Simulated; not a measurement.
# Screening in MgSiN2 (Pna2_1)

Wanted: ε∞ of MgSiN2 (Pna2_1) from perturbation theory, a sum over states and the RPA step of G0W0, with cost.

Program: an electronic-structure code. Level of theory: linear response on LDA, plane waves, PAW. Results are calculated unless marked as measured.

## (1) Starting point

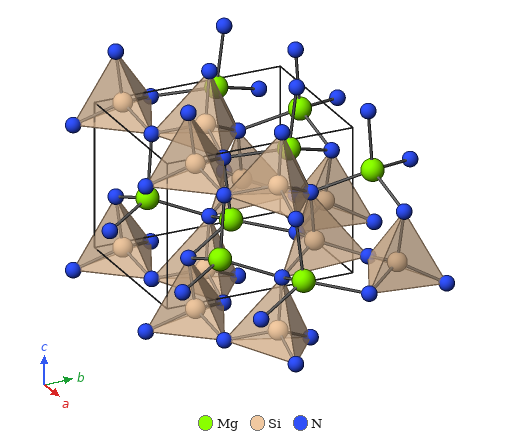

The cell as given, from a free direction (magnesium green, silicon light orange, nitrogen blue). 2×1×1 cells are drawn. Some periodic images of atoms are drawn too.

As a file:

```
Mg Si N
1.0
     5.27078    0.00000    0.00000
     0.00000    6.46916    0.00000
     0.00000    0.00000    4.98401
Mg Si N
4 4 8
Cartesian
  0.4453 4.0274 4.9172
  4.8255 2.4418 2.4252
  2.1901 0.7928 2.4252
  3.0807 5.6764 4.9172
  0.3653 0.8080 0.0000
  4.9055 5.6612 2.4920
  2.2701 4.0426 2.4920
  3.0007 2.4266 0.0000
  0.2559 0.6186 1.7304
  5.0149 5.8506 4.2225
  2.3795 3.8532 4.2225
  2.8913 2.6160 1.7304
  0.5724 4.2390 2.0444
  4.6984 2.2301 4.5364
  2.0630 1.0045 4.5364
  3.2077 5.4647 2.0444
```

The cell and positions come from the Crystallography Open Database and are kept as given unless a step says otherwise.

## (2) Response to a homogeneous field

ε∞ sets how strongly the crystal screens. Perturbation theory gives it with local fields and without a sum over empty bands.

This step: dielectric response by perturbation theory, LDA, plane waves, PAW; PAW set soft_1.

File input.yaml:

```yaml
crystal:
  lattice:
    - [5.27078, 0.0, 0.0]
    - [0.0, 6.46916, 0.0]
    - [0.0, 0.0, 4.98401]
  atoms:
    - { symbol: Mg, position: [0.08448, 0.62255, 0.9866] }
    - { symbol: Mg, position: [0.91552, 0.37745, 0.4866] }
    - { symbol: Mg, position: [0.41552, 0.12255, 0.4866] }
    - { symbol: Mg, position: [0.58448, 0.87745, 0.9866] }
    - { symbol: Si, position: [0.0693, 0.1249, 0.0] }
    - { symbol: Si, position: [0.9307, 0.8751, 0.5] }
    - { symbol: Si, position: [0.4307, 0.6249, 0.5] }
    - { symbol: Si, position: [0.5693, 0.3751, 0.0] }
    - { symbol: "N", position: [0.04855, 0.09562, 0.3472] }
    - { symbol: "N", position: [0.95145, 0.90438, 0.8472] }
    - { symbol: "N", position: [0.45145, 0.59562, 0.8472] }
    - { symbol: "N", position: [0.54855, 0.40438, 0.3472] }
    - { symbol: "N", position: [0.10859, 0.65527, 0.4102] }
    - { symbol: "N", position: [0.89141, 0.34473, 0.9102] }
    - { symbol: "N", position: [0.39141, 0.15527, 0.9102] }
    - { symbol: "N", position: [0.60859, 0.84473, 0.4102] }
kpoints:
  mp_grid: { grid: [4, 4, 4] }
hamiltonian:
  xc: lda
  pseudopotentials: { kind: paw, paw: { folder: soft_1 }, xc_functional: pbe }
scf:
  occupations: { method: fixed }
dielectric: {}
```

Launch:

```
$ dft run input.yaml --threads 3 --pin off --max-ram 92160MiB --backend cuda --events-out ev --progress --plain --runs-dir out --devices 1 --max-vram 13GiB
```

Numbers of over 12 decimals in the logs are rounded to 6 here.

The program printed:

```text
GPUs: using 1 of 1 available (devices: 1).
Engine: dft, x86_64-unknown-linux-gnu
Pseudopotentials: kind: paw
Pseudopotential: Mg, paw, valence charge 10, recommended cutoff 420 eV (normal), soft_1/Mg.paw
Pseudopotential: Si, paw, valence charge 4, recommended cutoff 420 eV (normal), soft_1/Si.paw
Pseudopotential: N, paw, valence charge 5, recommended cutoff 420 eV (normal), soft_1/N.paw
Functional definition: SPW92
  exchange = slater_x
  correlation = pw_c
device memory: the entry about to start is reckoned to put 3.3 GiB on a device that reports 40.7 GiB free (of which the cap on the GPU budget leaves the run 13.0 GiB)
GPU FFT provider: cuFFT
GPU libraries: cuBLAS 13.8.2, cuFFT 12.4.0, cuSOLVER 12.3.4
Crystal: 16 atoms, lattice volume = 169.942 Å³
Basis set: ecut = 420 eV, 3341 PW (Γ), exchange–correlation on 72×96×72 points (8 copies of the dense FFT grid, shifted against one another)
Bands: 64, of which v1, the nominal top of the filled ones, is band 48 counted from 1 (47 counted from 0)
Symmetry: 4 space group operations
k-points: 36 of 64 (irreducible under 1 space group operation, time reversal used)
Non-local potential: Mg, projectors of the file, l = 0: 3, l = 1: 2, l = 2: 1
Non-local potential: Si, projectors of the file, l = 0: 2, l = 1: 2, l = 2: 1
Non-local potential: N, projectors of the file, l = 0: 2, l = 1: 2, l = 2: 1
PAW form: soft (Blöchl's): semilocal exchange-correlation on the pseudo side does not see the compensation charge
PAW frozen core: Mg, regenerated for the run's functional, and the local potential with it (the file was generated under x = pbe(κ = 0.804, μ = 0.219515), c = pbe(β = 0.066725))
PAW frozen core: Si, regenerated for the run's functional, and the local potential with it (the file was generated under x = pbe(κ = 0.804, μ = 0.219515), c = pbe(β = 0.066725))
PAW frozen core: N, regenerated for the run's functional, and the local potential with it (the file was generated under x = pbe(κ = 0.804, μ = 0.219515), c = pbe(β = 0.066725))
PAW one-centre angular grid: Mg, 110 points (default); XC on 64 Gauss nodes
PAW one-centre angular grid: Si, 110 points (default); XC on 64 Gauss nodes
PAW one-centre angular grid: N, 110 points (default); XC on 64 Gauss nodes
Initial density: superposition of atomic densities (chi_scale 0.1, normalization cell, long waves kept (reshape's long-wave potential 0.02 eV rms))
Initial wavefunctions: pseudopotential atomic-orbital guess
GPU buffer pool allocated for 62208 grid points (all kernels)
GPU transforms: local potential and band sums: pruned to the plane-wave sphere, on 36×45×36
Functional: x = slater, c = lda
SCF iter   1: F=—  HF=-13061.458327 eV  |F-HF|=—  |Δ(HF+E_count)|=         —  Δρ=1.16e-1  dr2=2.56e1  ethr=3.10e-3  ⟨swp⟩=5.0  Hψ=8450  notcnv=0  defer=484
preconditioner: auto → Resta (q_TF=auto, 2.481 Å⁻¹)  ε∞=3.6  [insulator: Δε(μ)=5.051 eV  Ē_g=14.145 eV  n_scr=38 (ndim 8)  ℏωp=22.8 eV  f_vac=0.000  ε∞_Penn≈3.6]
SCF iter   2: F=—  HF=-13054.039005 eV  |F-HF|=—  |Δ(HF+E_count)|=    7.42e0  Δρ=4.36e-2  dr2=2.16e0  ethr=3.10e-3  ⟨swp⟩=3.8  Hψ=5353  notcnv=0  defer=489
SCF iter   3: F=—  HF=-13053.522201 eV  |F-HF|=—  |Δ(HF+E_count)|=   5.17e-1  Δρ=2.02e-2  dr2=5.20e-1  ethr=2.25e-3  ⟨swp⟩=2.0  Hψ=2108  notcnv=0  defer=486
SCF iter   4: F=—  HF=-13053.396879 eV  |F-HF|=—  |Δ(HF+E_count)|=   1.25e-1  Δρ=2.00e-3  dr2=6.62e-3  ethr=5.42e-4  ⟨swp⟩=2.6  Hψ=2855  notcnv=0  defer=501
SCF iter   5: F=—  HF=-13053.397426 eV  |F-HF|=—  |Δ(HF+E_count)|=   5.48e-4  Δρ=8.51e-4  dr2=9.80e-4  ethr=6.89e-6  ⟨swp⟩=2.7  Hψ=3713  notcnv=0  defer=502
SCF iter   6: F=—  HF=-13053.397379 eV  |F-HF|=—  |Δ(HF+E_count)|=   4.76e-5  Δρ=5.30e-4  dr2=4.67e-4  ethr=1.02e-6  ⟨swp⟩=2.0  Hψ=3184  notcnv=0  defer=502
SCF iter   7: F=—  HF=-13053.397332 eV  |F-HF|=—  |Δ(HF+E_count)|=   4.69e-5  Δρ=6.58e-5  dr2=4.54e-6  ethr=4.86e-7  ⟨swp⟩=2.0  Hψ=2974  notcnv=0  defer=422
SCF iter   8: F=—  HF=-13053.397461 eV  |F-HF|=—  |Δ(HF+E_count)|=   1.29e-4  Δρ=1.36e-5  dr2=2.13e-7  ethr=4.73e-9  ⟨swp⟩=2.0  Hψ=3447  notcnv=0  defer=344
SCF iter   9: F=—  HF=-13053.397461 eV  |F-HF|=—  |Δ(HF+E_count)|=   8.43e-9  Δρ=2.49e-6  dr2=1.06e-8  ethr=2.22e-10  ⟨swp⟩=2.2  Hψ=3086  notcnv=0  defer=344
SCF iter  10: F=—  HF=-13053.397461 eV  |F-HF|=—  |Δ(HF+E_count)|=   1.56e-9  Δρ=8.50e-7  dr2=1.14e-9  ethr=1.11e-11  ⟨swp⟩=2.5  Hψ=3743  notcnv=0  defer=344
SCF iter  11: F=-13053.397461 eV  HF=-13053.397461 eV  |F-HF|=2.55e-11  |Δ(HF+E_count)|=  2.11e-10  Δρ=1.63e-7  dr2=3.68e-11  ethr=1.00e-12  ⟨swp⟩=13.3  Hψ=11786  notcnv=0
SCF 1 converged in 11 iterations: F = -13053.397461 eV  dr2 = 3.68e-11
  greatest PAW one-centre occupation: 1.000 electrons in one spin orbital (limit 2), on the Mg atom at site 1 (counted from 0), in its partial waves of l = 1
the response reads at least the filled bands of the reference SCF and the lowest empty band at each k-point, and that SCF's band table does not vouch for those bands. The notice of the band table in this run's record says why
device memory: the entry about to start is reckoned to put 0.1 GiB (of the 0.2 GiB reckoned in all, the device holds 0.1 GiB already) on a device that reports 48.2 GiB free (of which the cap on the GPU budget leaves the run 12.9 GiB)
device memory: the entry about to start is reckoned to put 2.4 GiB (of the 2.6 GiB reckoned in all, the device holds 0.1 GiB already) on a device that reports 48.2 GiB free (of which the cap on the GPU budget leaves the run 12.9 GiB)
DFPT response loops at Γ: preconditioner auto → Resta (q_TF=auto, 2.481 Å⁻¹)  ε∞=3.8 (no band partly filled); β = 1.00, the filter's whole step (`scf.mixing.beta` (0.50) is not read by the response loops at its default; to damp them type it under 1.00, their step now; it binds the ground state too); Broyden in place of MSR1
── the response to a field inside a basis, on 4×4×4 k-points: an SCF that follows is theirs, and a resumed run solves both again ──
device memory: the entry about to start is reckoned to put 0.4 GiB on a device that reports 50.5 GiB free (of which the cap on the GPU budget leaves the run 12.9 GiB)
GPU FFT provider: cuFFT
GPU libraries: cuBLAS 13.8.2, cuFFT 12.4.0, cuSOLVER 12.3.4
Bands: 49, of which v1, the nominal top of the filled ones, is band 48 counted from 1 (47 counted from 0)
k-points: 8 of 64 (time reversal used)
Initial density: handed on by an earlier stage of this run
Initial wavefunctions: pseudopotential atomic-orbital guess (no wavefunctions were taken with the density)
GPU buffer pool allocated for 62208 grid points (all kernels)
GPU transforms: band sums: pruned to the plane-wave sphere, on 36×45×36
Eigensolver: Dense (8 Hₖ)
SCF iter   1: F=—  HF=-13053.229520 eV  |F-HF|=—  |Δ(HF+E_count)|=         —  Δρ=5.47e-4  dr2=1.28e-4  ethr=1.00e-1
preconditioner: auto → Resta (q_TF=auto, 2.481 Å⁻¹)  ε∞=5.4  [insulator: Δε(μ)=4.739 eV  Ē_g=10.859 eV  n_scr=38 (ndim 8)  ℏωp=22.8 eV  f_vac=0.000  ε∞_Penn≈5.4]
SCF iter   2: F=—  HF=-13053.229546 eV  |F-HF|=—  |Δ(HF+E_count)|=   2.65e-5  Δρ=2.92e-4  dr2=3.72e-5  ethr=1.33e-7
SCF iter   3: F=—  HF=-13053.229560 eV  |F-HF|=—  |Δ(HF+E_count)|=   1.34e-5  Δρ=4.38e-5  dr2=1.85e-6  ethr=3.87e-8
SCF iter   4: F=—  HF=-13053.229559 eV  |F-HF|=—  |Δ(HF+E_count)|=   3.06e-7  Δρ=9.24e-6  dr2=1.38e-7  ethr=1.93e-9
SCF iter   5: F=-13053.229559 eV  HF=-13053.229559 eV  |F-HF|=2.31e-8  |Δ(HF+E_count)|=   3.21e-9  Δρ=4.12e-6  dr2=2.91e-8  ethr=1.43e-10
SCF 1 converged in 5 iterations: F = -13053.229559 eV  dr2 = 2.91e-8
  greatest PAW one-centre occupation: 1.000 electrons in one spin orbital (limit 2), on the Mg atom at site 3 (counted from 0), in its partial waves of l = 1
device memory: the entry about to start is reckoned to put 0.1 GiB on a device that reports 51.0 GiB free (of which the cap on the GPU budget leaves the run 12.8 GiB)
device memory: the entry about to start is reckoned to put 2.2 GiB on a device that reports 50.9 GiB free (of which the cap on the GPU budget leaves the run 12.7 GiB)
DFPT response loops at Γ: preconditioner auto → Resta (q_TF=auto, 2.481 Å⁻¹)  ε∞=3.6 (no band partly filled); β = 1.00, the filter's whole step (`scf.mixing.beta` (0.50) is not read by the response loops at its default; to damp them type it under 1.00, their step now; it binds the ground state too); Broyden in place of MSR1
SCF converged after 11 iterations
Free energy (F): -13053.397461 eV
Harris-Foulkes:  -13053.397461 eV  (|F-HF|=2.55e-11)
Internal energy: -13053.397461 eV  (E = F + TS)
E sigma→0 (E₀):  -13053.397461 eV
Fermi energy:    7.630768 eV
--- Per-component energies (eV) ---
  E_band       = -1169.508307
  E_kinetic    = 1517.976034
  E_local      = -8067.929545  (includes V_loc(G=0)·N_el)
  E_nonlocal   = 1158.406820
  E_hartree    = 2760.842631
  E_xc         = -815.123093
  E_vxc        = -948.731944  (∫ρ·V_xc dr)
  E_paw        = -4009.390780  (= ΣΔE_a)
  E_vpaw       = -350.921764  (= ΣTr[D̂ρ^β])
  E_aug_tail   = 0.006646  (compensation charges beyond the density's cutoff)
  E_ewald      = -5599.765767
  E_core_change = 1.579593  (= ΣΔE_core)
  E_smearing   = -0.000000  (= −TS)
  E_closure    = -0.000000  (closes the sum)
  Σ components = -13053.397461   (vs F -13053.397461, Δ=0.00e0)
--- Band table (eV; the first three rows and the last of 36) ---
  k-point 0: bands = [... 44 lower, 6.9953, 7.0449, 7.1391, 7.1915, 11.7596, 12.9344, 13.0916, 13.4921, ... 12 higher]
  k-point 1: bands = [... 44 lower, 6.7995, 6.8773, 6.9559, 7.3713, 12.4941, 12.5179, 13.0577, 13.9924, ... 12 higher]
  k-point 2: bands = [... 44 lower, 6.9506, 6.9506, 7.1917, 7.1917, 12.8534, 12.8534, 13.4771, 13.4771, ... 12 higher]
  k-point 35: bands = [... 44 lower, 7.1973, 7.1973, 7.2440, 7.2440, 12.9400, 12.9400, 13.7555, 13.7555, ... 12 higher]
--- Dielectric response (ions clamped): 3 representative field directions + reference, inside a basis on a mesh of 64 k-points (Σ response iterations 15) ---
  ε∞ (high-frequency dielectric tensor):
        4.380908     0.000000     0.000000
        0.000000     4.317680     0.000000
        0.000000     0.000000     4.439270
  Born effective charges Z* (e; rows j = field, columns β = displacement):
    site 0:
         1.90181    0.03422   -0.02466
        -0.03586    1.93363    0.00259
        -0.02818   -0.04046    2.07449
    site 1:
         1.90181    0.03422    0.02466
        -0.03586    1.93363   -0.00259
         0.02818    0.04046    2.07449
    site 2:
         1.90181   -0.03422    0.02466
         0.03586    1.93363    0.00259
         0.02818   -0.04046    2.07449
    site 3:
         1.90181   -0.03422   -0.02466
         0.03586    1.93363   -0.00259
        -0.02818    0.04046    2.07449
    site 4:
         3.17913   -0.17012   -0.04530
         0.17561    3.05568   -0.17878
         0.07938    0.20987    3.13771
    site 5:
         3.17913   -0.17012    0.04530
         0.17561    3.05568    0.17878
        -0.07938   -0.20987    3.13771
    site 6:
         3.17913    0.17012    0.04530
        -0.17561    3.05568   -0.17878
        -0.07938    0.20987    3.13771
    site 7:
         3.17913    0.17012   -0.04530
        -0.17561    3.05568    0.17878
         0.07938   -0.20987    3.13771
    site 8:
        -2.05807   -0.11136    0.17023
        -0.28808   -2.50963    0.47306
         0.17815    0.48066   -3.02937
    site 9:
        -2.05807   -0.11136   -0.17023
        -0.28808   -2.50963   -0.47306
        -0.17815   -0.48066   -3.02937
    site 10:
        -2.05807    0.11136   -0.17023
         0.28808   -2.50963    0.47306
        -0.17815    0.48066   -3.02937
    site 11:
        -2.05807    0.11136    0.17023
         0.28808   -2.50963   -0.47306
         0.17815   -0.48066   -3.02937
    site 12:
        -3.02286    0.45821   -0.09293
         0.48840   -2.47968   -0.14699
        -0.04040   -0.12636   -2.18283
    site 13:
        -3.02286    0.45821    0.09293
         0.48840   -2.47968    0.14699
         0.04040    0.12636   -2.18283
    site 14:
        -3.02286   -0.45821    0.09293
        -0.48840   -2.47968   -0.14699
         0.04040   -0.12636   -2.18283
    site 15:
        -3.02286   -0.45821   -0.09293
        -0.48840   -2.47968    0.14699
        -0.04040    0.12636   -2.18283
  Z* charge neutrality: 1.483e-2 e pre-enforcement
  solved inside a basis spanned on kpoints, on 4×4×4 k-points, its susceptibility summed on 6×6×8: ε∞ is read to err by 1.6e-2, Z* by 1.6e-2 e (field_mesh: kpoints solves on kpoints); Z* is corrected for what the basis lacks
```

Elapsed: 40 s, on 1 × NVIDIA H100 80GB HBM3 (shared by 6 runs) with 3 threads of AMD EPYC 7R13 (Zen 3), shared host; peak memory 2.7 GiB.

Reading the cycles: dr2 is the Hartree energy of the density residual (eV), the measure of convergence; HF is the Harris–Foulkes estimate of the energy, which meets the free energy F at convergence.

Numbers from this step:

| Item | Value |
| --- | --- |
| stated error of ε∞ | 0.016 |

One over ε∞ averages 0.23, near the quarter of exact exchange in PBE0.

High-frequency dielectric tensor:

```
4.38 0.00 0.00
0.00 4.32 0.00
0.00 0.00 4.44
```

Born effective charge (e), principal values of the symmetric part by kind of site:

```tsv
atom	atoms with these values	low	middle	high	mean
Mg1	4	1.90	1.93	2.08	1.97
Si5	4	3.05	3.13	3.19	3.12
N9	4	-3.36	-2.25	-1.98	-2.53
N13	4	-3.30	-2.35	-2.04	-2.56
```

In full for N9:

```
-2.06 -0.11  0.17
-0.29 -2.51  0.47
 0.18  0.48 -3.03
```

## (3) Independent-particle spectrum

The independent-particle spectrum shows where the oscillator strength lies, before excitons and local fields.

This step: independent-particle optics on LDA, plane waves, PAW; PAW set soft_1.

input.yaml: that of step 2 with these lines changed.

```diff
@@ -23,3 +23,3 @@
 kpoints:
-  mp_grid: { grid: [4, 4, 4] }
+  mp_grid: { grid: [4, 4, 6] }
 hamiltonian:
@@ -29,2 +29,4 @@
   occupations: { method: fixed }
-dielectric: {}
+  n_extra_bands: 116
+output:
+  optics: { e_range: [0, 25], de: 0.1, sigma: 0.2 }
```

The program printed:

```text
[...]
GPUs: using 1 of 1 available (devices: 1).
[...]
GPU FFT provider: cuFFT
GPU libraries: cuBLAS 13.8.2, cuFFT 12.4.0, cuSOLVER 12.3.4
Crystal: 16 atoms, lattice volume = 169.942 Å³
Basis set: ecut = 420 eV, 3341 PW (Γ)
Bands: 164, of which v1, the nominal top of the filled ones, is band 48 counted from 1 (47 counted from 0)
Symmetry: 4 space group operations
[...]
k-points: 36 of 96 (time reversal used)
[...]
GPU buffer pool allocated for 58320 grid points (all kernels)
[...]
SCF iter   1: F=—  HF=-13061.457943 eV  |F-HF|=—  |Δ(HF+E_count)|=         —  Δρ=1.16e-1  dr2=2.56e1  ethr=3.10e-3  ⟨swp⟩=4.8  Hψ=20941  notcnv=0  defer=4085
[...]
SCF iter  11: F=-13053.397582 eV  HF=-13053.397582 eV  |F-HF|=1.82e-12  |Δ(HF+E_count)|=  1.82e-12  Δρ=2.95e-8  dr2=1.15e-12  ethr=1.00e-12  ⟨swp⟩=13.0  Hψ=47052  notcnv=0
SCF 1 converged in 11 iterations: F = -13053.397582 eV  dr2 = 1.15e-12
[...]
Optics k sum: 0 of 36 k-points
Optics k sum: 2 of 36 k-points
[...]
Optics k sum: 36 of 36 k-points
[...]
SCF converged after 11 iterations
Free energy (F): -13053.397582 eV
[...]
Internal energy: -13053.397582 eV  (E = F + TS)
E sigma→0 (E₀):  -13053.397582 eV
Fermi energy:    7.630759 eV
[...]
--- Band table (eV; the first three rows and the last of 36) ---
  k-point 0: bands = [... 44 lower, 6.9953, 7.0449, 7.1391, 7.1914, 11.7596, 12.9344, 13.0916, 13.4921, ... 112 higher]
  k-point 1: bands = [... 44 lower, 6.8011, 6.9509, 6.9807, 7.2886, 12.1515, 12.6305, 13.0623, 13.7421, ... 112 higher]
  k-point 2: bands = [... 44 lower, 6.8105, 6.8342, 6.9534, 7.4050, 12.5059, 12.8860, 13.0473, 14.0217, ... 112 higher]
  k-point 35: bands = [... 44 lower, 7.1973, 7.1973, 7.2439, 7.2439, 12.9400, 12.9400, 13.7555, 13.7555, ... 112 higher]
```

The job ended after 72 s (1 × NVIDIA H100 80GB HBM3 (shared by 6 runs) with 3 threads; peak memory 3.3 GiB).

This step gave:

```yaml
eps_infinity_without_local_fields_xx_yy_zz: 4.615, 4.569, 4.665
electrons_in_the_f_sum_xx_yy_zz: 58.31, 58.57, 58.31
bands_in_the_explicit_sum_the_static_value_is_completed_to_all_bands: 164
```

The sum gives ε∞ = 4.61, 4.57 and 4.66 without local fields.

Independent particles, no local fields, Gaussian width 0.2 eV. ε₂ against photon energy; read off at these points:

```tsv
photon energy (eV)	xx	yy	zz
4.0	0	0	0
6.0	4.23	4.32	4.25
6.8	6.62	7.23	8.53
7.0	6.93	6.13	7.88
8.0	5.91	5.83	5.44
8.6	6.70	5.84	5.40
10.0	5.12	5.85	6.17
12.0	4.26	4.56	4.08
14.0	2.52	3.00	2.77
16.0	1.30	1.30	1.23
18.0	0.685	0.643	0.672
20.0	0.401	0.445	0.447
22.0	0.367	0.388	0.372
24.0	0.299	0.348	0.314
```

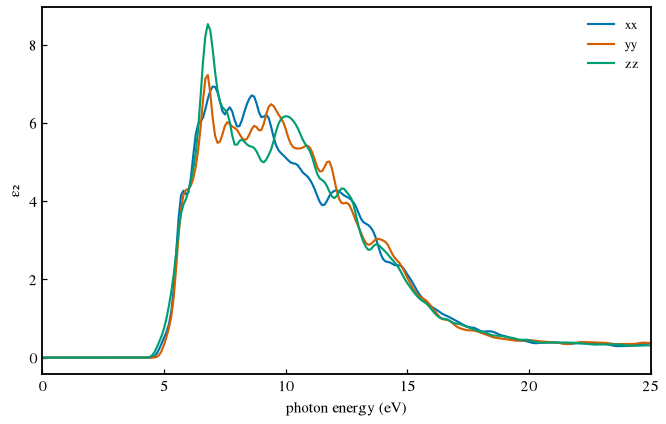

ε₂, plotted against photon energy.

The loss function has structure finer than the step of the table below, so its rows give means over 2.5 eV, whole bins alone (the curve runs from 0 to 25 eV). Peaks (eV: height): xx 20.40: 2.66; yy 21.40: 2.59; zz 20.70: 2.61.

Independent particles, no local fields, Gaussian width 0.2 eV. Table of loss function by photon energy; means over each step:

```tsv
photon energy (eV)	xx	yy	zz
2.5	0	0	0
5.0	0.0182	0.0174	0.0191
7.5	0.106	0.108	0.118
10.0	0.188	0.164	0.165
12.5	0.248	0.244	0.245
15.0	0.354	0.326	0.345
17.5	0.755	0.767	0.794
20.0	2.06	2.13	2.06
22.5	2.18	2.02	2.20
```

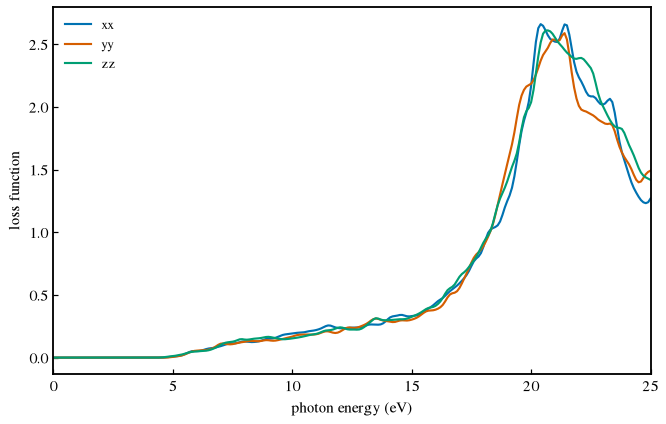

Loss function against photon energy.

(Part 1 of 2 ends here.)

[Paths, hosts, dates, memory and timing lines, banners, echoed tables and standing remarks are left out of the program output.]

[Logs are printed without paths, hosts, clocks, repeated set-up lines and the standing remarks that a program may print on its own settings, such as how far it seeks lower states.]

[Runs of the session that timed out or met a known fault of the program may be left out.]

[Cells called generated may have been cut or substituted from an entry of the Crystallography Open Database or the Materials Project.]

[Hosts, paths, dates, database ids (printed as entryN), source tags and the programs' standing remarks are cut or masked in the printed files.]
